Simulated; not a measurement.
# Relaxation around an S vacancy in Li₉S₃N

An S vacancy in Li₉S₃N, a crystal with space group Pm3̄m: neutral, in a supercell of 51 atoms. The atoms were relaxed with PBEsol.

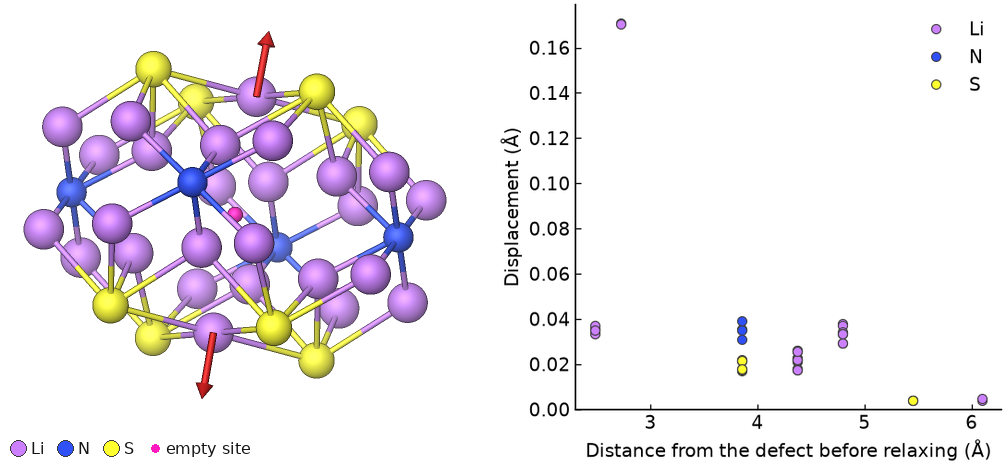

Left: the surroundings of the defect before relaxing, with arrows 9 times as long as the displacements. Right: how far each atom moves.

The nearest neighbours of the empty site are ten Li. Their distance from it grows from 2.53 to 2.57 Å on average. The largest displacement is 0.17 Å; beyond 4.7 Å, half the shortest distance between a defect and its periodic image, no atom moves by more than 0.04 Å.

Cost of the run (relaxation of atoms, PBEsol, Li36S11N4, 51 atoms, k-mesh 1×1×1, cutoff 420 eV): 6.1 s of wall time on 4 threads of Intel Xeon Platinum 8488C (Sapphire Rapids), shared host.
